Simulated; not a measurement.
**SiH− (triplet): inputs that go wrong at distance Si1–H2 = 1.256 Å**

2 inputs are run for SiH− (triplet) as typed; the log has to tell whether the result can be used and what must change.

Method: the settings change from run to run; program: unnamed code, Gaussian basis.

13 further runs of the same task are left out: 1 for a known fault of the program, 8 that didn't finish, 4 set aside as unsound or not needed. Runs told in other sessions of the task aren't counted.

## 1. The system

The geometry derives from a PBE0/def2-TZVPD stationary point (not a proven minimum). One bond is set to the value named and the two fragments are kept rigid.

2 atoms, charge -1, spin multiplicity 3.

Atoms are counted from 1 here; the program's logs count them from 0.

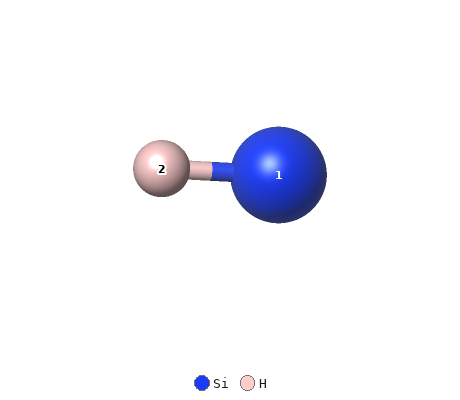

The geometry (silicon blue, hydrogen pink); atoms are numbered from 1 in the order of the file.

As a file:

```
Si    0.00000    0.00000    0.00000
H     0.00000    0.00000    1.25600
```

## 2. Attempt 1

The input, in.yaml:

```yaml
crystal:
  periodic: [false, false, false]
  atoms:
    - {symbol: Si, position_ang: [0.000000, 0.000000, 0.000000]}
    - {symbol: H, position_ang: [0.000000, 0.000000, 1.256000]}
basis:
  gaussian: {orbitals: "6-31++G**"}
total_charge: -1
correlation: {active_space: {window: {electrons: 4, orbitals: 4}}}
scf: {lower_state_search: full}
magnetization: {spin_polarized: true, initial_magnetization: 2}
```

Launch:

```
$ dft run in.yaml --threads 1 --pin off --events-out ev --progress --plain --max-ram 2393MiB
```

Log:

```text
Error: invalid value for `correlation.active_space`: it starts from restricted Hartree–Fock orbitals; set hamiltonian.xc: hf without magnetization.spin_polarized
```

It took 0.03 s on 1 thread of Arm Neoverse V1, shared host.

What is wrong: The run was refused. An active space is asked on unrestricted orbitals. To mend it, drop spin_polarized: true.

## 3. Attempt 2

The input, in.yaml:

```yaml
crystal:
  periodic: [false, false, false]
  atoms:
    - {symbol: Si, position_ang: [0.000000, 0.000000, 0.000000]}
    - {symbol: H, position_ang: [0.000000, 0.000000, 1.256000]}
basis:
  gaussian: {orbitals: pcseg-2}
total_charge: -1
magnetization: {spin_polarized: false, initial_magnetization: 2}
correlation: {method: fic_mrcisd_q, electrons: outside_noble_gas, active_space: {window: {electrons: 2, orbitals: 1}}}
scf: {lower_state_search: full}
```

Same command.

Log:

```text
Functional definition: HF
  name "HF"
  cite "Fock, Z. Phys. 61, 126 (1930) doi:10.1007/BF01340294"
  parent pbe
  exchange = exact_x
  correlation = 0
294 factors; integrals over basis functions are off by at most 1.2e-3 eV
mean field evaluation 1: about -7874.6613 eV, gradient 1.0e1 eV
mean field evaluation 2: about -7874.6707 eV, gradient 1.0e1 eV
mean field evaluation 4: about -7875.4129 eV, gradient 1.0e0 eV
mean field evaluation 8: about -7875.4213 eV, gradient 6.8e-4 eV
mean field evaluation 16: about -7870.3470 eV, gradient 6.9e0 eV
mean field evaluation 32: about -7875.4165 eV, gradient 5.7e-1 eV
mean field evaluation 64: about -7875.4213 eV, gradient 4.5e-2 eV
mean field -7875.42129896 eV, -289.4163945845 hartree, gradient 8.7e-6 eV, S^2 2.000000; 4 other end points of the search recorded, 0 dependent functions left out
reference -7875.42129896 eV, -289.4163945845 hartree; 9, 7 occupied and 39, 41 virtual orbitals, 294 factors
Error: 2 electrons in 1 orbitals form no window around the highest filled level of the reference
```

It took 0.3 s on 1 thread of Arm Neoverse V1, shared host.

What is wrong: The run stopped with an error. The active window can't be built from these electrons and orbitals. Cure: choose counts that fit the spin, the electrons and the basis.

## 4. Summary

```
attempt                  level                ended                                                               cause    time
      1  CASSCF(4,4)/6-31++G**              refused                   an active space is asked on unrestricted orbitals  0.03 s
      2  MRCISD+Q(2,1)/pcseg-2  stopped by an error  the active window can't be built from these electrons and orbitals   0.3 s
```

1 refused, 1 stopped by an error.
